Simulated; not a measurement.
# Atoms in FeSb

FeSb, orthorhombic, space group Cmcm (No. 63), with a = 3.967 Å, b = 6.820 Å and c = 4.971 Å. The picture shows the structure after relaxing cell and atoms with PBEsol.

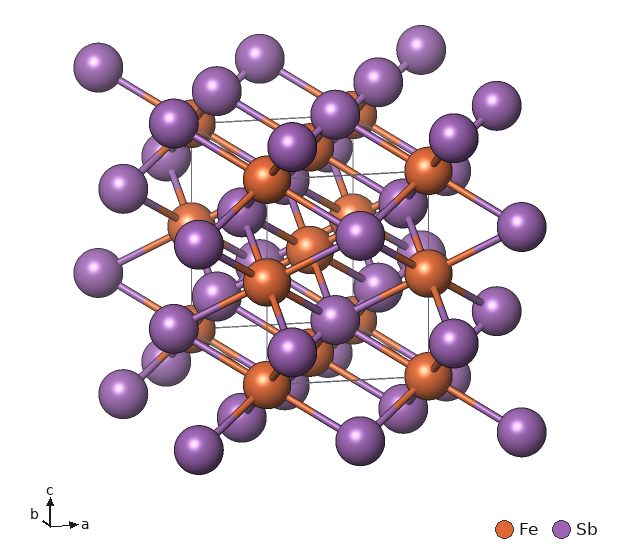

The frame is the conventional cell. Atoms beyond the cell are drawn where they complete the neighbours of those inside.

**How many Sb atoms surround each Fe, and how are they arranged?** Six Sb, at the corners of a distorted octahedron, 2.60 Å away.

**And seen from Sb: to which atoms is it bound?** To six Fe.

**Which formula do these two numbers give?** Each Fe has 6 bonds to Sb and each Sb has 6 to Fe, so there is 6/6 = 1 Sb for each Fe: FeSb.

Cost of the run (cell relaxation, PBEsol, spin-polarised, FeSb, 8 atoms, k-mesh 12×8×6, cutoff 420 eV): 11 s of wall time on 1 × NVIDIA GB200 (shared by up to 2 runs) with 16 threads of Arm Neoverse V2, shared host.
